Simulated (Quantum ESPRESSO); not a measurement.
# Phonons of LiCl

LiCl in the cubic space group Fm3̄m, a = 4.972 Å. Frequencies computed with LDA in Quantum ESPRESSO by linear response on a 4 × 4 × 4 mesh of wavevectors, at the computed lattice constants. Acoustic and optical branches have colours of their own. The density of states beside it is slightly smoothed.

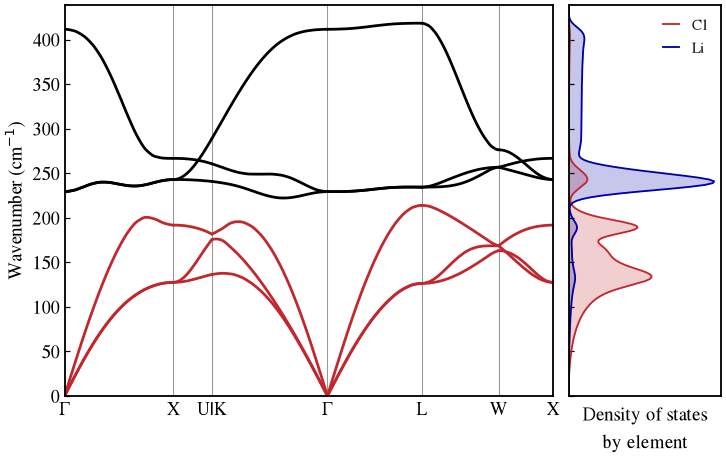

In the lowest 30 % of the frequency range Cl has 90 % of the density of states, in the highest quarter Li has 96 %. The slopes of the acoustic branches next to Γ give speeds of sound towards X of 3.5 km/s for the two transverse waves and 5.8 km/s for the longitudinal one. Along Γ–X, for example, the two lowest branches coincide: they are the transverse acoustic pair, which reaches 128 cm⁻¹ at X. With these modes the heat capacity at 300 K is 91 % of the Dulong–Petit value.

Wall times in the study that this comes from, which may hold more runs than are used here (LDA, LiCl, 2 atoms, k-mesh 8×8×8, cutoff 50 Ry), on shared hosts:

| program | run | q-mesh | hardware | wall time |
| --- | --- | --- | --- | --- |
| Quantum ESPRESSO's pw.x | SCF | – | 2 MPI ranks of Intel Xeon Platinum 8375C at 2.90GHz (Ice Lake) | 3.4 s |
| Quantum ESPRESSO's ph.x | phonons by linear response | 4×4×4 | 2 MPI ranks of Intel Xeon Platinum 8375C at 2.90GHz (Ice Lake) | 11 min |
| Quantum ESPRESSO's matdyn.x | phonon dispersion | 4×4×4 | 1 thread of Intel Xeon Platinum 8375C at 2.90GHz (Ice Lake) | 0.6 s |

Each time is that of one step. Some steps read the files of earlier runs, which need not all be listed here.

[This study's Quantum ESPRESSO runs used version 7.5.]
